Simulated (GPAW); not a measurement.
# Li2S (P6_3/mmc): the S K absorption edge

Aim: the near-edge shape at the S K edge of Li2S (P6_3/mmc), and what the core hole does to it.

Program: GPAW 26.7.0. Level of theory: X-ray absorption from dipole matrix elements to empty bands, plane-wave PAW LDA. Results are calculated unless marked as measured.

### Step 1. The starting structure

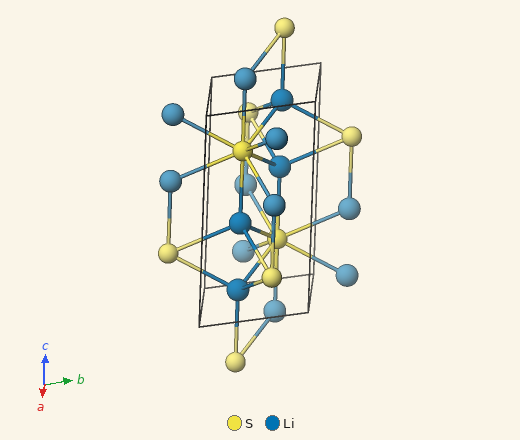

The cell as given, slightly off an axis (sulfur yellow, lithium blue). Some periodic images of atoms are drawn too.

### Step 2. The field without a hole

A plain self-consistent run shows whether there is a gap, which decides the set-up of the core-hole run.

The input, scf.py:

```python
import numpy as np
from ase import Atoms
from ase.parallel import parprint, paropen
from gpaw import GPAW, PW, FermiDirac, Mixer, MixerDif, setup_paths
from gpaw.test import gen
setup_paths.insert(0, '.')
gen('S', name='nch1s', xcname='LDA', corehole=(1, 0, 0), write_xml=True)
from gpaw.mpi import world
world.barrier()

atoms = Atoms('S2Li4',
    cell=[[3.929312, 0, 0],
     [-1.964656, 3.40288401, 0],
     [0, 0, 7.107135]],
    scaled_positions=[[0.66666667, 0.33333333, 0.75],
     [0.33333333, 0.66666667, 0.25],
     [0.33333333, 0.66666667, 0.592125],
     [0.33333333, 0.66666667, 0.907875],
     [0.66666667, 0.33333333, 0.407875],
     [0.66666667, 0.33333333, 0.092125]],
    pbc=True)
atoms.calc = calc = GPAW(legacy_gpaw=True, mode=PW(500, force_complex_dtype=True), xc='LDA', setups={0: 'nch1s'},
    kpts={'size': (7, 7, 4), 'gamma': True}, occupations=FermiDirac(0.05),
    charge=0, mixer=Mixer(0.1, 5, 50), maxiter=150,
    convergence={'density': 0.0001, 'eigenstates': 1e-6}, txt='scf.txt')
energy = atoms.get_potential_energy() + calc.get_reference_energy()
ef = calc.get_fermi_level()
out = dict(energy=energy, fermi=ef, forces=atoms.get_forces().tolist())
parprint(f'all-electron energy {energy:.4f} eV, Fermi level {ef:.4f} eV')
ev = np.array([[calc.get_eigenvalues(k, s) for k in range(len(calc.get_ibz_k_points()))] for s in range(calc.get_number_of_spins())])
out['homo'], out['lumo'], out['counts'] = ev[ev < ef].max(), ev[ev > ef].min(), sorted(set((ev < ef).sum((0, 2)).tolist()))
out['filled'] = (ev[:, 0] < ef).sum(1).tolist()
import json
with paropen('out.json', 'w') as f:
    json.dump(out, f)
```

Launch:

```sh
OMP_NUM_THREADS=1 mpirun -n 4 gpaw python scf.py
```

Numbers of over 12 decimals in the logs are rounded to 6 here.

What it wrote:

```text
Input parameters:
  convergence: {density: 0.0001,
                eigenstates: 1e-06}
  kpts: {gamma: True,
         size: (7, 7, 4)}
  maxiter: 150
  mixer: {backend: pulay,
          beta: 0.1,
          method: separate,
          nmaxold: 5,
          weight: 50}
  mode: {ecut: 500.0,
         force_complex_dtype: True,
         name: pw}
  occupations: {fixmagmom: False,
                name: fermi-dirac,
                width: 0.05}
  setups: {0: nch1s}

Initialize ...

[... PAW data sets ...]

Reference energy: -22447.603069  # eV

Spin-paired calculation

[... convergence settings ...]
Symmetries present (total): 4
  [... symmetry matrices ...]

196 k-points: 7 x 7 x 4 Monkhorst-Pack grid + [0.000000,0.000000,1/8]
39 k-points in the irreducible part of the Brillouin zone
       k-points in crystal coordinates                weights
   0:     0.00000000    0.00000000    0.00000000          1/196
   1:     0.00000000    0.00000000    0.25000000          2/196
   2:     0.00000000    0.00000000    0.50000000          1/196
   3:     0.14285714    0.00000000   -0.25000000          6/196
   4:     0.14285714    0.00000000    0.00000000          6/196
   5:     0.14285714    0.00000000    0.25000000          6/196
   6:     0.14285714    0.00000000    0.50000000          6/196
   7:     0.14285714    0.14285714    0.00000000          6/196
   8:     0.14285714    0.14285714    0.25000000          8/196
   9:     0.14285714    0.14285714    0.50000000          6/196
          ...
  38:     0.42857143    0.42857143    0.50000000          6/196

Wave functions: Plane wave expansion
  Cutoff energy: 500.000 eV
  Number of coefficients (min, max): 2383, 2438
  Pulay-stress correction: 0.000000 eV/Ang^3 (de/decut=0.000000)
  Using FFTW library
  Wavefunction extrapolation:
    Improved wavefunction reuse through dual PAW basis

Occupation numbers: Fermi-Dirac:
  width: 0.0500  # eV

Eigensolver
   Davidson(niter=2)

Densities:
  Coarse grid: 21*21*40 grid
  Fine grid: 42*42*80 grid
  Total Charge: 0.000000

Density mixing:
  Method: separate
  Backend: pulay
  Linear mixing parameter: 0.1
  old densities: 5
  Width of damping distribution: 1.1
  Damping of long wavelength oscillations: 50

[... Hamiltonian set-up ...]
Number of atoms: 6
Number of atomic orbitals: 24
Number of bands in calculation: 14
Number of valence electrons: 16
Bands to converge: occupied

... initialized

Initializing position-dependent things.

Density initialized from atomic densities
Creating initial wave functions:
  14 bands from LCAO basis set

        Li

        Li  S

        S   Li

            Li

Atomic positions and initial magnetic moments

Positions:
   0 S      1.964656    1.134295    5.330351    ( 0.0000,  0.0000,  0.0000)
   1 S     -0.000000    2.268589    1.776784    ( 0.0000,  0.0000,  0.0000)
   2 Li    -0.000000    2.268589    4.208312    ( 0.0000,  0.0000,  0.0000)
   3 Li    -0.000000    2.268589    6.452390    ( 0.0000,  0.0000,  0.0000)
   4 Li     1.964656    1.134295    2.898823    ( 0.0000,  0.0000,  0.0000)
   5 Li     1.964656    1.134295    0.654745    ( 0.0000,  0.0000,  0.0000)

Unit cell:
           periodic     x           y           z      points  spacing
  1. axis:    yes    3.929312    0.000000    0.000000    21     0.1620
  2. axis:    yes   -1.964656    3.402884    0.000000    21     0.1620
  3. axis:    yes    0.000000    0.000000    7.107135    40     0.1777

  Lengths:   3.929312   3.929312   7.107135
  Angles:   90.000000  90.000000 120.000000

Effective grid spacing dv^(1/3) = 0.1753

iter:   1   -24.923912
iter:   2   -24.869203   -1.89  -0.94
iter:   3   -24.742570   -2.13  -0.99
iter:   4   -24.737692   -3.07  -1.33
iter:   5   -24.733278   -2.91  -1.59
iter:   6   -24.732309c  -3.98  -2.29
iter:   7   -24.732165c  -4.98  -2.42
iter:   8   -24.732081c  -4.73  -2.77
iter:   9   -24.732078c  -6.53c -3.20
iter:  10   -24.732039c  -5.82  -3.22
iter:  11   -24.732038c  -6.83c -3.95
iter:  12   -24.732038c  -8.06c -4.64c

Converged after 12 iterations.

Dipole moment: (-0.000000, 0.000000, 0.000000) |e|*Ang

Energy contributions relative to reference atoms: (reference = -22447.603069)

Kinetic:        +24.528137
Potential:      -23.633389
External:        +0.000000
XC:             -25.679634
Entropy (-ST):   -0.000000
Local:           +0.052847
SIC:             +0.000000
--------------------------
Free energy:    -24.732038
Extrapolated:   -24.732038

Showing only first 2 kpts
 Kpt  Band  Eigenvalues  Occupancy
  0     6      1.46391    2.00000
  0     7      1.47374    2.00000
  0     8      4.80781    0.00000
  0     9      6.32786    0.00000

  1     6      1.38633    2.00000
  1     7      1.39597    2.00000
  1     8      5.42195    0.00000
  1     9      6.57505    0.00000

Fermi level: 3.46410

Gap: 3.086 eV
Transition (v -> c):
  (s=0, k=0, n=7, [0.00, 0.00, 0.00]) -> (s=0, k=33, n=8, [0.43, 0.29, 0.00])
Direct/indirect transitions are different
Direct gap: 3.334 eV
Transition at: (s=0, k=0, n=7, [0.00, 0.00, 0.00])

Forces in eV/Ang:
  0 S    -0.00000   -0.16307   -0.00002
  1 S    -0.00000    0.16307    0.00002
  2 Li    0.00000   -0.05579   -0.00240
  3 Li    0.00000   -0.05715    0.00239
  4 Li    0.00000    0.05579    0.00240
  5 Li    0.00000    0.05715   -0.00239
Scalar-relativistic atomic LDA calculation for S (Sulfur, Z=16)
Core hole in 1s state (1s occupation: 2.0)
450 radial gridpoints.
|------------------------------------------------|
|------------------------------------------------|
[... the atom generator's iteration count ...]

Energy contributions:
-------------------------
Kinetic:     +398.923399
XC:           -24.210329
Potential:   -772.509196
-------------------------
Total:       -397.796126

state      eigenvalue         ekin         rmax
-----------------------------------------------
1s^2.0 :   -88.078630   121.519046        0.063
2s^2.0 :    -7.745453    18.438857        0.389
2p^6.0 :    -5.751715    17.606302        0.325
3s^2.0 :    -0.634959     2.788351        1.406
3p^4.0 :    -0.261139     1.948270        1.598
-----------------------------------------------
(units: Bohr and Hartree)

Generating PAW setup
Kinetic energy of the core from tauc = 386.637961197899
Cutoffs:
rc(s)=1.840
rc(p)=1.850
rc(d)=1.700
rc(vbar)=1.720
rc(comp)=1.430
rc(nct)=1.850

Kinetic energy of the core states: 385.553617
Charge: 0.0
Core electrons: 10.0
Valence electrons: 6.0
Pseudo-core charge: 0.059824
Shape function alpha=4.890
Pseudo-electron charge 6.430847
state    eigenvalue         norm
--------------------------------
3s(2) :    -0.634959     1.191395
*s    :     0.365041
3p(4) :    -0.261139     0.997058
*p    :     0.738861
*d    :     0.000000
--------------------------------

Diagonalizing with gridspacing h=0.050

state   all-electron     PAW
-------------------------------
3s:      -0.634959    -0.635587
3p:      -0.261139    -0.261554
*d:                    0.043150
*f:                    0.074695
-------------------------------
all-electron energy -22472.3351 eV, Fermi level 3.4641 eV
```

It took 9.8 s on 4 MPI ranks of Intel Xeon Platinum 8488C (Sapphire Rapids), shared host; peak memory 0.19 GiB; 36 s of CPU time.

The mesh shows a gap of 3.09 eV, so the hole is first treated in a charged cell, without the excited electron.

### Step 3. Spectrum without a core hole, S atom 1

This cheap baseline ignores the attraction of the hole: it shows the absorber's empty states as they are in the ground state. The data set with a hole of occupation 0 only carries the core orbital.

The absorber has 2 Li at 2.43 Å and 6 Li at 2.53 Å (8-fold, site symmetry -6m2).

The input, xas.py:

```python
import numpy as np
from ase import Atoms
from ase.parallel import parprint, paropen
from gpaw import GPAW, PW, FermiDirac, Mixer, MixerDif, setup_paths
from gpaw.test import gen
setup_paths.insert(0, '.')
gen('S', name='nch1s', xcname='LDA', corehole=(1, 0, 0), write_xml=True)
from gpaw.mpi import world
world.barrier()

atoms = Atoms('S2Li4',
    cell=[[3.929312, 0, 0],
     [-1.964656, 3.40288401, 0],
     [0, 0, 7.107135]],
    scaled_positions=[[0.66666667, 0.33333333, 0.75],
     [0.33333333, 0.66666667, 0.25],
     [0.33333333, 0.66666667, 0.592125],
     [0.33333333, 0.66666667, 0.907875],
     [0.66666667, 0.33333333, 0.407875],
     [0.66666667, 0.33333333, 0.092125]],
    pbc=True)
atoms.calc = calc = GPAW(legacy_gpaw=True, mode=PW(500, force_complex_dtype=True), xc='LDA', setups={0: 'nch1s'},
    kpts={'size': (7, 7, 4), 'gamma': True}, occupations=FermiDirac(0.02),
    charge=0, mixer=Mixer(0.1, 5, 50), maxiter=150,
    convergence={'density': 0.0001, 'eigenstates': 1e-6}, txt='scf.txt')
energy = atoms.get_potential_energy() + calc.get_reference_energy()
ef = calc.get_fermi_level()
out = dict(energy=energy, fermi=ef, forces=atoms.get_forces().tolist())
parprint(f'all-electron energy {energy:.4f} eV, Fermi level {ef:.4f} eV')
ev = np.array([[calc.get_eigenvalues(k, s) for k in range(len(calc.get_ibz_k_points()))] for s in range(calc.get_number_of_spins())])
out['homo'], out['lumo'], out['counts'] = ev[ev < ef].max(), ev[ev > ef].min(), sorted(set((ev < ef).sum((0, 2)).tolist()))
out['filled'] = (ev[:, 0] < ef).sum(1).tolist()

from ase.units import Ha
from gpaw.xas import dipole_matrix_elements
nb = int(calc.get_number_of_electrons() / 2) + 60
top, nb = nb, nb + 8 + nb // 12
nscf = calc.fixed_density(kpts={'size': (7, 7, 3), 'gamma': True}, nbands=nb,
    convergence={'bands': top, 'eigenstates': 5e-3}, maxiter=60, txt='nscf.txt')
cell = atoms.cell.array
ops = [cell.T @ U.T @ np.linalg.inv(cell.T) for U in nscf.wfs.kd.symmetry.op_scc]
filled = [8]  # bands filled in the ground state, by spin
E = np.arange(-25, 34, 0.1)
fwhm = np.interp(E, [4, 25], [0.9, 3.5])
Y, X, zero, highest = 0, 0, 1e9, 1e9
for spin in range(nscf.get_number_of_spins()):
    wfs = nscf.wfs
    mine = wfs.bd.get_slice()  # this rank's bands
    A = dipole_matrix_elements(wfs.setups[0])
    eps = np.zeros((wfs.kd.nibzkpts, nb))
    d = np.zeros((3, A.shape[1], wfs.kd.nibzkpts, nb), complex)
    for kpt in wfs.kpt_u:
        if kpt.s == spin and 0 in kpt.P_ani:
            eps[kpt.k, mine] = kpt.eps_n * Ha
            d[:, :, kpt.k, mine] = (kpt.weight * wfs.nspins / 2) ** 0.5 * np.inner(A, kpt.P_ani[0])
    world.sum(eps)
    world.sum(d)
    T = np.einsum('amkn,bmkn->abkn', d, d.conj()).real
    T = sum(np.einsum('ai,ijkn,bj->abkn', R, T, R) for R in ops) / len(ops)
    empty = np.ones_like(eps, bool) & (np.arange(nb) >= filled[spin])
    zero, highest = min(zero, eps[empty].min()), min(highest, eps[:, top - 1].min())
    lines = [(eps, T, empty)] if spin == 0 else lines + [(eps, T, empty)]
for eps, T, empty in lines:
    f = np.einsum('aakn->akn', T).reshape(3, -1)
    x = eps.ravel() - zero
    w = np.interp(x, E, fwhm) / 2.35482
    g = np.exp(-0.5 * ((E[:, None] - x) / w) ** 2) / (w * (2 * np.pi) ** 0.5)
    Y = Y + (f * empty.ravel()) @ g.T
    X = X + (f * ~empty.ravel()) @ g.T
out.update(E=E.round(2).tolist(), xas=Y.tolist(), xes=X.tolist(), zero=zero, valid=highest - zero, nk=len(eps), nb=nb)
for i in range(0, len(E), 10):
    parprint(f'{E[i]:7.2f}', *(f'{v:10.3e}' for v in Y[:, i]))
import json
with paropen('out.json', 'w') as f:
    json.dump(out, f)
```

Launch:

```sh
OMP_NUM_THREADS=1 mpirun -n 4 gpaw python xas.py
```

What it wrote:

```text
Input parameters:
  convergence: {density: 0.0001,
                eigenstates: 1e-06}
  kpts: {gamma: True,
         size: (7, 7, 4)}
  maxiter: 150
  mixer: {backend: pulay,
          beta: 0.1,
          method: separate,
          nmaxold: 5,
          weight: 50}
  mode: {ecut: 500.0,
         force_complex_dtype: True,
         name: pw}
  occupations: {fixmagmom: False,
                name: fermi-dirac,
[...]
*p    :     0.738861
*d    :     0.000000
--------------------------------

Diagonalizing with gridspacing h=0.050

state   all-electron     PAW
-------------------------------
3s:      -0.634959    -0.635587
3p:      -0.261139    -0.261554
*d:                    0.043150
*f:                    0.074695
-------------------------------
all-electron energy -22472.3351 eV, Fermi level 4.0385 eV
[...]
32.00  3.153e-06  2.797e-06  2.561e-06
  33.00  2.849e-06  2.580e-06  2.591e-06
[key lines of the parts left out:]
Converged after 12 iterations.
Dipole moment: (-0.000000, 0.000000, 0.000000) |e|*Ang
Free energy:    -24.732038
Fermi level: 4.03852
```

It took 20 s on 4 MPI ranks; peak memory 0.26 GiB; 79 s of CPU time.

The S K spectrum, S atom 1, no core hole (energy from the lowest empty level; intensity scaled to a mean of 1 over the first 20 eV; polarised curves are means over the symmetry-equivalent atoms):

```csv
E (eV),isotropic,ε ⊥ c,ε ∥ c
-2.0,0.00,0.00,0.00
-0.5,0.00,0.00,0.01
1.0,0.60,0.49,0.84
2.5,0.36,0.34,0.40
4.0,1.53,1.58,1.44
5.5,2.11,2.38,1.56
7.0,1.47,1.49,1.43
8.5,0.97,1.20,0.52
10.0,0.95,0.66,1.53
11.5,1.00,0.88,1.24
13.0,1.01,0.87,1.28
14.5,1.01,1.03,0.96
16.0,0.76,0.78,0.74
17.5,0.65,0.65,0.66
19.0,0.68,0.66,0.72
20.5,0.68,0.67,0.68
22.0,0.66,0.69,0.59
23.5,0.65,0.69,0.57
25.0,0.73,0.75,0.68
26.5,0.82,0.84,0.77
28.0,0.84,0.87,0.79
29.5,0.86,0.89,0.78
31.0,0.89,0.94,0.79
```

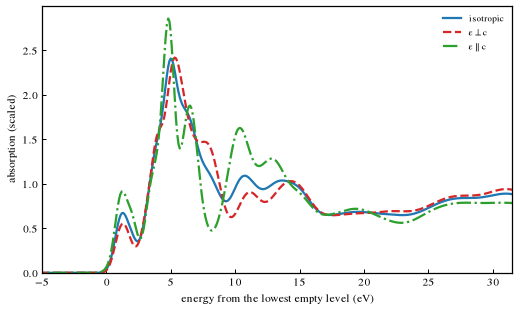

The S K edge, S atom 1, no core hole: main maxima at 5.0, 10.7 and 13.7 eV.

Main maxima below 24 eV (height): 1.3 eV (0.67), 5.0 eV (2.41), 10.7 eV (1.09) and 13.7 eV (1.04). A K edge sees empty p states on the absorber.

The same matrix elements for filled bands give the S K emission of S atom 1 (ground-state approximation; energy from the lowest empty level, largest value 1):

```csv
E (eV),emission
-24.0,0.00
-22.5,0.00
-21.0,0.00
-19.5,0.00
-18.0,0.00
-16.5,0.00
-15.0,0.00
-13.5,0.00
-12.0,0.00
-10.5,0.00
-9.0,0.00
-7.5,0.00
-6.0,0.39
-4.5,0.98
-3.0,0.14
-1.5,0.00
0.0,0.00
1.5,0.00
3.0,0.00
```

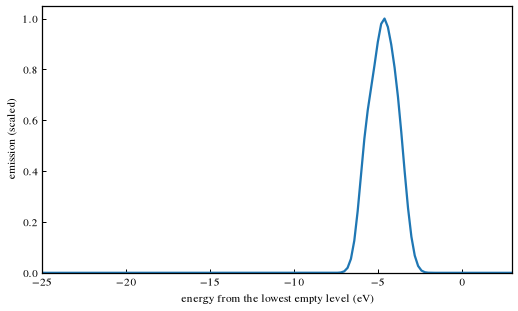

X-ray emission from the filled bands.

Emission maxima: -4.6 eV (1.00).

### Step 4. Reference energy of the supercell

The photon energy needs a difference of total energies, so the cell and mesh of the coming hole run are first run without a hole.

scf.py: that of step 2 with these lines changed.

```diff
@@ -10,15 +10,27 @@
 
-atoms = Atoms('S2Li4',
-    cell=[[3.929312, 0, 0],
-     [-1.964656, 3.40288401, 0],
+atoms = Atoms('S6Li12',
+    cell=[[0, 6.80576801, 0],
+     [-5.89396799, 3.40288401, 0],
      [0, 0, 7.107135]],
-    scaled_positions=[[0.66666667, 0.33333333, 0.75],
-     [0.33333333, 0.66666667, 0.25],
-     [0.33333333, 0.66666667, 0.592125],
-     [0.33333333, 0.66666667, 0.907875],
-     [0.66666667, 0.33333333, 0.407875],
-     [0.66666667, 0.33333333, 0.092125]],
+    scaled_positions=[[0.33333333, 0.66666667, 0.75],
+     [0.66666667, 0, 0.75],
+     [0, 0.33333333, 0.75],
+     [0.33333333, 0, 0.25],
+     [0.66666667, 0.33333333, 0.25],
+     [0, 0.66666667, 0.25],
+     [0.33333333, 0, 0.592125],
+     [0.66666667, 0.33333333, 0.592125],
+     [0, 0.66666667, 0.592125],
+     [0.33333333, 0, 0.907875],
+     [0.66666667, 0.33333333, 0.907875],
+     [0, 0.66666667, 0.907875],
+     [0.33333333, 0.66666667, 0.407875],
+     [0.66666667, 0, 0.407875],
+     [0, 0.33333333, 0.407875],
+     [0.33333333, 0.66666667, 0.092125],
+     [0.66666667, 0, 0.092125],
+     [0, 0.33333333, 0.092125]],
     pbc=True)
 atoms.calc = calc = GPAW(legacy_gpaw=True, mode=PW(500, force_complex_dtype=True), xc='LDA', setups={0: 'nch1s'},
-    kpts={'size': (7, 7, 4), 'gamma': True}, occupations=FermiDirac(0.05),
+    kpts={'size': (3, 3, 3), 'gamma': True}, occupations=FermiDirac(0.02),
     charge=0, mixer=Mixer(0.1, 5, 50), maxiter=150,
```

Launch:

```sh
OMP_NUM_THREADS=1 mpirun -n 4 gpaw python scf.py
```

What it wrote:

```text
Input parameters:
  convergence: {density: 0.0001,
                eigenstates: 1e-06}
  kpts: {gamma: True,
         size: (3, 3, 3)}
  maxiter: 150
  mixer: {backend: pulay,
          beta: 0.1,
          method: separate,
          nmaxold: 5,
          weight: 50}
  mode: {ecut: 500.0,
         force_complex_dtype: True,
         name: pw}
  occupations: {fixmagmom: False,
                name: fermi-dirac,
[...]
--------------------------------
3s(2) :    -0.634959     1.191395
*s    :     0.365041
3p(4) :    -0.261139     0.997058
*p    :     0.738861
*d    :     0.000000
--------------------------------

Diagonalizing with gridspacing h=0.050

state   all-electron     PAW
-------------------------------
3s:      -0.634959    -0.635587
3p:      -0.261139    -0.261554
*d:                    0.043150
*f:                    0.074695
-------------------------------
all-electron energy -67416.9996 eV, Fermi level 2.6469 eV
[key lines of the parts left out:]
Converged after 12 iterations.
Dipole moment: (0.000000, -0.000000, 0.000000) |e|*Ang
Free energy:    -74.190382
Fermi level: 2.64694
```

Run time: 20 s. Hardware: 4 MPI ranks; peak memory 0.32 GiB; 77 s of CPU time.

Reference energy: -67417.000 eV with the cores included.

(Part 1 of 3 ends here.)

[Banner, clock and machine lines of the logs are left out without a mark of their own.]

[Logs are printed without paths, hosts, clocks, repeated set-up lines and the standing remarks that a program may print on its own settings, such as how far it seeks lower states.]

[Hosts, paths, dates, database ids (printed as entryN), source tags and the programs' standing remarks are cut or masked in the printed files.]

[Lists of maxima count a maximum above −3 eV only where it reaches 4 % of the highest in the window and stands out from its surroundings by 2 % of it (1.5 % where it reaches 55 %); shoulders and weaker maxima are passed over, and of the rest the first, up to two pre-edge ones and the few strongest are named.]
